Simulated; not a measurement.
# EuAl2Ge2: parallel and opposed starts, part 2 of 2

A self-consistent run ends on one state, which hangs on the start. Several orders of EuAl2Ge2 are therefore started and their energies compared.

Plane-wave spin-polarised DFT; first run at PBE with U = 6 eV on Eu f; each input names its own settings.

So far. Step 2 (Run 1 (ferro +)): The run ends ferromagnetic, with moments up to 6.90 μB.

## Step 3: Start 2: antiferro q=(0,1/2,0) +−

Level of this step: PBE with U = 6 eV on Eu f; plane-wave spin-polarised DFT, collinear, default PAW files, self-consistent single point.

Wavevectors q are in fractions of the reciprocal vectors of the first cell as typed.

Opposed moments come next; the k mesh has the same density, so that energies compare.

The cell is doubled to 10 atoms to hold this order.

Input file input.yaml:

```yaml
crystal:
  lattice:
    - [4.214, 0.0, 0.0]
    - [-4.214, 7.298862103, 0.0]
    - [0.0, 0.0, 7.32]
  atoms:
    - { symbol: Eu, position: [0.0, 0.0, 0.0], spin: 7.0 }
    - { symbol: Eu, position: [0.0, 0.5, 0.0], spin: -7.0 }
    - { symbol: Al, position: [0.3333333333, 0.3333333334, 0.6383] }
    - { symbol: Al, position: [0.3333333333, 0.8333333333, 0.6383] }
    - { symbol: Al, position: [0.6666666667, 0.1666666666, 0.3617] }
    - { symbol: Al, position: [0.6666666667, 0.6666666666, 0.3617] }
    - { symbol: Ge, position: [0.3333333333, 0.3333333334, 0.2684] }
    - { symbol: Ge, position: [0.3333333333, 0.8333333333, 0.2684] }
    - { symbol: Ge, position: [0.6666666667, 0.1666666666, 0.7316] }
    - { symbol: Ge, position: [0.6666666667, 0.6666666666, 0.7316] }
magnetization:
  spin_polarized: true
kpoints:
  mp_grid: { grid: [10, 5, 6] }
hamiltonian:
  xc: pbe
  hubbard: { sites: [{ species: Eu, l: f, u_eff: 6.0 }] }
scf:
  occupations: { method: fermi_dirac, width: 0.05 }
  lower_state_search: "off"
checkpoint:
  write: ground.run
  compress: false
  write_wavefunctions: false
  write_every: 100000
```

Started as:

```sh
dft run input.yaml --threads 4 --pin off --max-ram 8192MiB --backend cpu --events-out ev --progress --plain --runs-dir out
```

Numbers of over 12 decimals in the logs are rounded to 6 here.

Log:

```text
[...]
Crystal: 10 atoms, lattice volume = 225.144 Å³
Basis set: ecut = 420 eV, 4415 PW (Γ)
Bands: 70, of which v1, the nominal top of the filled ones, is band 51 counted from 1 (50 counted from 0)
Symmetry: 4 space group operations
[...]
k-points: 96 of 300
[...]
Starting moments: Σ|m| = 14 μB on 2 of 10 sites
Starting magnetic order: antiferromagnet; a translation exchanges its spin sublattices: spin-degenerate at every k-point
[...]
WARN: the translation (0, 0.5, 0) carries every atom to within crystal.symmetry.tolerance of an atom of its element with the starting moment reversed, but both spin channels are solved: site 2 translated lies 7.07e-11 (fractional; 3.65e-10 Å) from site 3 (counted from 0 in this solve's list of atoms, which can differ from the deck's where the deck declares a space group, asks for a supercell or sets defects), and one [...]
SCF iter   1: F=—  HF=-36863.326650 eV  |F-HF|=—  |Δ(HF+E_count)|=         —  Δρ=1.71e-1 (↑1.71e-1 ↓1.71e-1)  dr2=7.96e0  dr2_m=5.86e1  M=-0.000 μB ∫|m|=14.925 μB  β_m=1.00  ethr=3.10e-3  ⟨swp⟩=6.4  Hψ=57762  notcnv=0  defer=127
[...]
SCF iter  11: F=—  HF=-36866.522281 eV  |F-HF|=—  |Δ(HF+E_count)|=   3.18e-2  Δρ=2.54e-4 (↑2.54e-4 ↓2.54e-4)  dr2=2.02e-5  dr2_m=1.28e-4  M=-0.000 μB ∫|m|=14.357 μB  β_m=0.30  ethr=5.26e-7  ⟨swp⟩=2.0  Hψ=21253  notcnv=0  defer=1977
[...]
spin-set hold released at iteration 11 (site moments contracting): the magnetisation degrees of freedom join the quasi-Newton model from the next iteration; the mixer history was flushed
SCF iter  12: F=—  HF=-36866.538211 eV  |F-HF|=—  |Δ(HF+E_count)|=   1.59e-2  Δρ=2.25e-4 (↑2.25e-4 ↓2.25e-4)  dr2=2.14e-5  dr2_m=1.03e-4  M=0.000 μB ∫|m|=14.356 μB  β_m=0.65  ethr=1.98e-8  ⟨swp⟩=3.0  Hψ=27005  notcnv=0  defer=1977
[...]
SCF iter  17: F=-36866.554639 eV  HF=-36866.554639 eV  |F-HF|=3.04e-8  |Δ(HF+E_count)|=   2.94e-8  Δρ=1.42e-6 (↑1.42e-6 ↓1.42e-6)  dr2=6.24e-8  dr2_m=4.04e-10  M=0.000 μB ∫|m|=14.354 μB  ethr=9.80e-11  ⟨swp⟩=3.0  Hψ=25691  notcnv=0
SCF 1 converged in 17 iterations: F = -36866.554639 eV  dr2 = 6.24e-8
[...]
SCF converged after 17 iterations
Magnetization: 0.0000 μB (51.0000 up, 51.0000 down)
Absolute magnetization: 14.3565 μB (∫|ρ↑−ρ↓|, with the PAW one-centre terms)
[...]
Per-site moments (μB) at R_I (Å): [(6.897684, 1.289962), (-6.897684, 1.289962), (-0.00140703, 1.042385), (0.00140703, 1.042385), (0.00140703, 1.042385), (-0.00140703, 1.042385), (0.00307023, 1.042385), (-0.00307023, 1.042385), (-0.00307023, 1.042385), (0.00307023, 1.042385)]
Free energy (F): -36866.554639 eV
[...]
Internal energy: -36866.543044 eV  (E = F + TS)
E sigma→0 (E₀):  -36866.548841 eV
Entropy (-TS):   -0.011595 eV (-1.160 meV/atom)
Fermi energy:    9.007558 eV
[...]
Occupation matrices written to <dir>
```

The job ended after 82 s (4 threads of Arm Neoverse V1, shared host; peak memory 2.7 GiB; 5.4 min of CPU time).

Site moment by atom:

| atom | site moment (μB) |
| --- | --- |
| Eu1 | 6.90 |
| Eu2 | -6.90 |
| Al3 | 0.00 |
| Al4 | 0.00 |
| Al5 | 0.00 |
| Al6 | 0.00 |
| Ge7 | 0.00 |
| Ge8 | 0.00 |
| Ge9 | 0.00 |
| Ge10 | 0.00 |

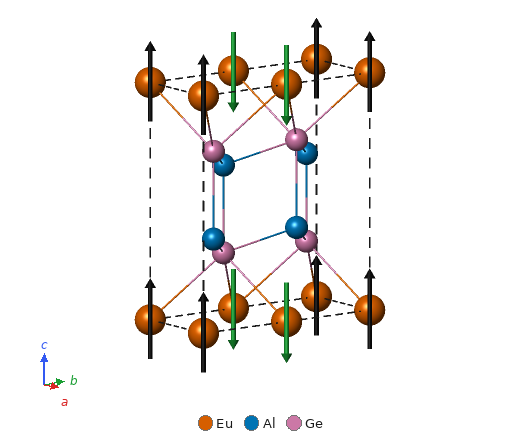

Site moment as arrows, the longest 6.90 μB. Up and down stand for the sign. Arrows give size and sign along the axis of quantisation, drawn up and down the page. The two directions have two colours. Bonds to atoms that aren't drawn are left out. Some periodic images of atoms are drawn too.

The run ends antiferromagnetic, with moments up to 6.90 μB, 0.560 meV an atom above the first run in free energy.

## Step 4: Ranking

Lowest of the starts tried; no proof of the ground state. Ranking, by row:

| typed order | final state | order kept | energy over the lowest (meV an atom) | energy (meV a magnetic atom) | largest moment (μB) | net moment (μB a cell) | atoms |
| --- | --- | --- | --- | --- | --- | --- | --- |
| ferro + | ferromagnetic | yes | 0 | 0 | 6.895 | 7.023 | 5 |
| antiferro q=(0,1/2,0) +- | antiferromagnetic | yes | 0.56 | 2.802 | 6.898 | 0 | 10 |

## Step 5: What came out

```json
{
  "lowest state found": "ferromagnetic (typed ferro +)",
  "largest site moment in that state": "6.90 μB",
  "net moment a cell in that state": "7.02 μB",
  "next state": "antiferromagnetic, 2.80 meV a magnetic atom higher"
}
```

**Reading.** Of the runs that finished, the ferromagnetic state from the start «ferro +» lies lowest, with moments up to 6.90 μB, 2.8 meV a magnetic atom below the next, an antiferromagnetic state. The moments on Eu change by no more than 1 % between the orders, so they keep their size. A coupling run on the lowest state with moments reads a negative rotation (-3.5 meV a cell at q = (0.00, 0.00, -0.50) of its cell, a point of a coarse mesh), so another order, collinear or not, may lie lower; for orders in the ranking the self-consistent energies outweigh this reading.

**Limits.** Only free energies at a smearing of 0.05 eV are compared; with states at the Fermi level the differences shift at zero width. Only 2 distinct collinear end states were compared; further patterns, canted and longer-period orders are not in the ranking. Computed site moments are spin alone, and a bulk measurement is set against the net moment of the parallel state; measured ones hold the orbital part as well. The cell is a database entry; whether it is the phase that this substance takes at low temperature was not checked, so the results belong to this structure alone. The program's own search for lower states was off in the run that this rests on. The 4f shell is half filled, so it carries no orbital moment to first order.

Comparison with the measured values:

```
                                     quantity  measured  PBE with U = 6 eV on Eu f
moment (net of the parallel state, a Eu) (μB)         7              7.02 (+0.3 %)
```

Measured values from arxiv:2301.09613 (2023).

Verdict: The moment is off by +0.3 %. No cell relaxation is part of this session.

[Logs and program files are shortened in this print: banners, set-up blocks, solver, clock and traceback lines can be left out without a mark of their own.]

[Logs are printed without paths, hosts, clocks, repeated set-up lines and the standing remarks that a program may print on its own settings, such as how far it seeks lower states.]

[Hosts, paths, dates, database ids (printed as entryN), source tags and the programs' standing remarks are cut or masked in the printed files.]

[Where a cell is said to come from a database of computed structures, the database is the Materials Project.]
